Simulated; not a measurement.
# Single-point calculation, with input and output: CH4

- system: CH4
- method: RKS B97M-V/def2-TZVPP

The geometry comes from this level: PBE0-D4/def2-TZVP.

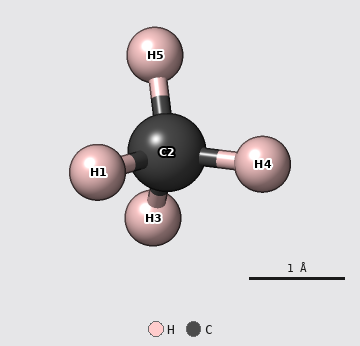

*The structure as given in the input (ball-and-stick view, seen at an oblique angle; atoms are numbered from 1 in the order of the input).*

## Input file
```yaml
crystal:
  periodic: [false, false, false]
  atoms:
    - {symbol: H, position_ang: [0.939245, -0.045639, 0.565940]}
    - {symbol: C, position_ang: [0.630390, -0.875311, 1.201328]}
    - {symbol: H, position_ang: [1.358811, -1.682145, 1.124714]}
    - {symbol: H, position_ang: [-0.346162, -1.235803, 0.879105]}
    - {symbol: H, position_ang: [0.569754, -0.537637, 2.235616]}
basis:
  gaussian: {orbitals: def2-TZVPP}
hamiltonian: {xc: {name: B97M-V}}
```

Hardware: 2 threads of Arm Neoverse N1, 23 GiB of memory available, shared host.

Launched with:
```bash
dft run in.yaml --threads 2 --pin off --events-out ev --progress --plain --max-ram 4352MiB
```

## What the program printed
```
Functional definition: B97M-V
  name "B97M-V"
  cite "Mardirossian & Head-Gordon, J. Chem. Phys. 142, 074111 (2015) doi:10.1063/1.4907719"
  cite "Becke, J. Chem. Phys. 107, 8554 (1997) doi:10.1063/1.475007"
  cite "Vydrov & Van Voorhis, J. Chem. Phys. 133, 244103 (2010) doi:10.1063/1.3521275"
  # Of w^i u^j: cxij and so on, Table III.
  parameter cx00 = 1.000
  parameter cx01 = 1.308
  parameter cx02 = 1.901
  parameter cx10 = 0.416
  parameter cx11 = 3.070
  parameter css00 = 1.000
  parameter css02 = -1.855
  parameter css10 = -5.668
  parameter css32 = -20.497
  parameter css42 = -20.364
  parameter cos00 = 1.000
  parameter cos01 = 1.573
  parameter cos03 = -6.298
  parameter cos10 = 2.535
  parameter cos32 = -6.427
  parameter b = 6.0
  parameter c = 0.01
  gx(w, u) = cx00 + cx01*u + cx02*u^2 + (cx10 + cx11*u)*w
  gss(w, u) = css00 + css02*u^2 + css10*w + (css32*w^3 + css42*w^4)*u^2
  gos(w, u) = cos00 + cos01*u + cos03*u^3 + cos10*w + cos32*w^3*u^2
  exchange = spin_sum(e_x_unif_s*gx(b97_w, b97_u_x))
  correlation = spin_sum(e_c_pw_mod_same_spin*gss(b97_w, b97_u_same))
      + integral(e_c_pw_mod_opposite_spin*gos(b97_w_opposite, b97_u_opposite)) + vv10(b, c)
416 factors; their error is unknown
mean field evaluation 1: about -1097.6348 eV, gradient 4.8e1 eV
mean field evaluation 2: about -1094.7448 eV, gradient 5.4e1 eV
mean field evaluation 4: about -1102.8922 eV, gradient 1.1e-1 eV
mean field evaluation 8: about -1102.8958 eV, gradient 3.4e-1 eV
mean field -1102.89595567 eV, -40.5306788013 hartree, gradient 3.0e-5 eV, S^2 0.000000; 0 other end points of the search recorded, 0 dependent functions left out
reference -1102.89599558 eV, -40.5306802676 hartree; 5, 5 occupied and 82, 82 virtual orbitals, 416 factors
Total energy: -1102.89599558 eV, -40.5306802676 hartree
```

## Key numbers

| quantity | value |
| --- | --- |
| outcome | converged |
| total energy | −1102.8960 eV |
| SCF solution under orbital rotations | stable |
| wall time | 2.4 s (CPU time 4.6 s) |
| peak memory | 0.43 GiB |
